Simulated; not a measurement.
# How KF expands on heating

Carobbiite (KF) in the cubic space group Fm3̄m, a = 5.162 Å. Computed with LDA phonons from the program in the quasi-harmonic approximation.

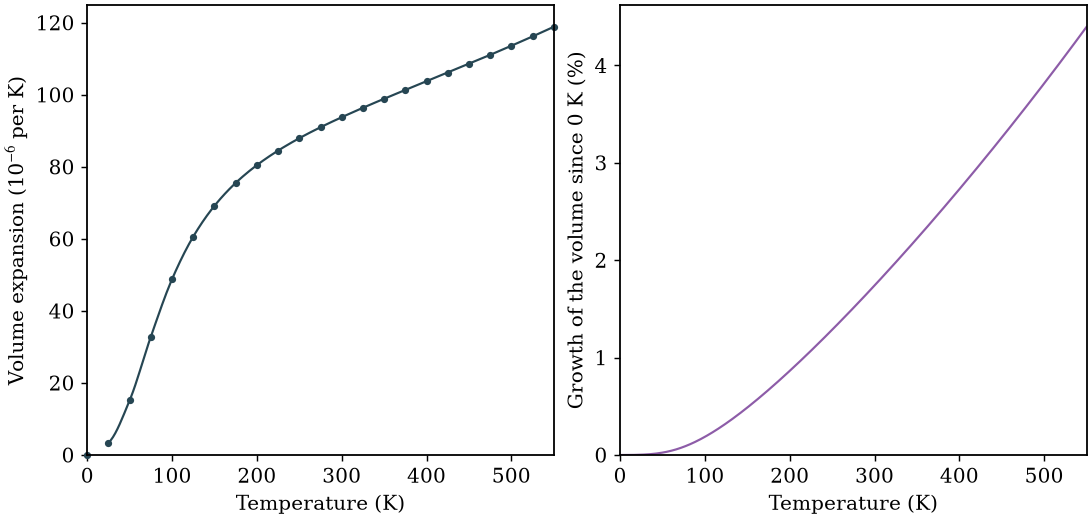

At 300 K the volume grows by 93.8 × 10⁻⁶ per kelvin, which is 31.3 × 10⁻⁶ for a length. From 0 to 550 K the volume grows by 4.40 % in all. These are quasi-harmonic values: phonons at several volumes, no other anharmonic effects.

Cost of the run (DFPT phonons, LDA, KF, 2 atoms, k-mesh 8×8×8, cutoff 420 eV, q-mesh 4×4×4): 37 s of wall time on 4 threads of Arm Neoverse V2, shared host.
